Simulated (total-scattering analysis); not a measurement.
# Thermal motion in rock-salt CoO

512 atoms of rock-salt CoO were heated step by step at zero pressure. The method: classical molecular dynamics, Morse and Coulomb pair potential with partial charges (Pedone, Malavasi, Menziani, Cormack and Segre, J. Phys. Chem. B 110, 11780 (2006)). On the left stands the X-ray G(r) at four temperatures, each an average over 5.2 ps, on the right the mean square displacement along one direction. The run at 1760 K is left out, neither a sound crystal nor a full liquid.

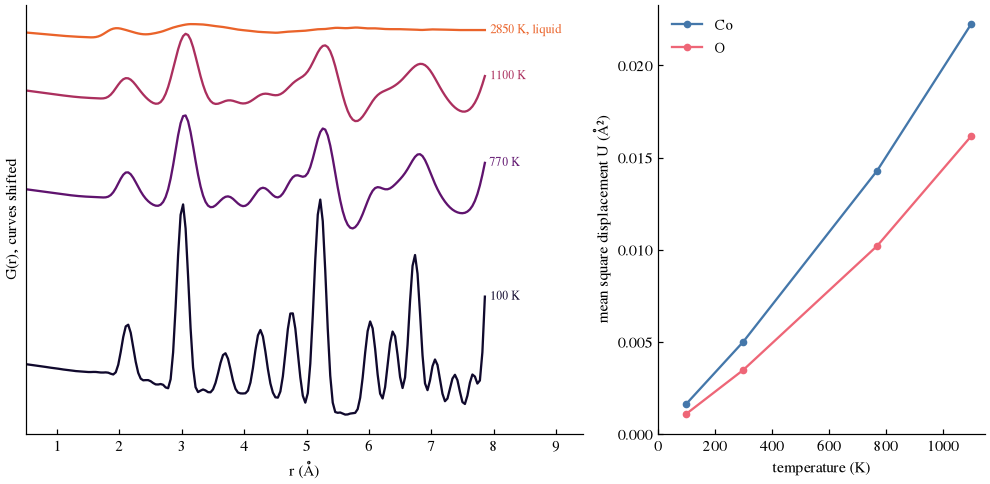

The peaks of G(r) are the distances between atoms; small ripples between them can come from the limited range of Q. Heating makes them wider and lower, since every atom swings further: U of Co grows from 0.0050 Å² at 300 K to 0.022 Å² at 1100 K. Over that range T rises 3.7-fold and U between 4.4-fold (Co) and 4.6-fold (O), more than in proportion, since the vibrations aren't quite harmonic. The motion is classical, so U goes to zero with the temperature; real atoms keep their zero-point motion. The crystal still holds at 1100 K, and the run at 2850 K is liquid. A periodic crystal has no surface where melting could begin and overheats, so these runs only say that the potential's melting point lies below 2850 K.

Unless a measurement is named, the values are calculated.

Run time: 2 min on 1 thread of Arm Neoverse V2, shared host (LAMMPS, dynamics of 58040 steps in all, CoO, 512 atoms).
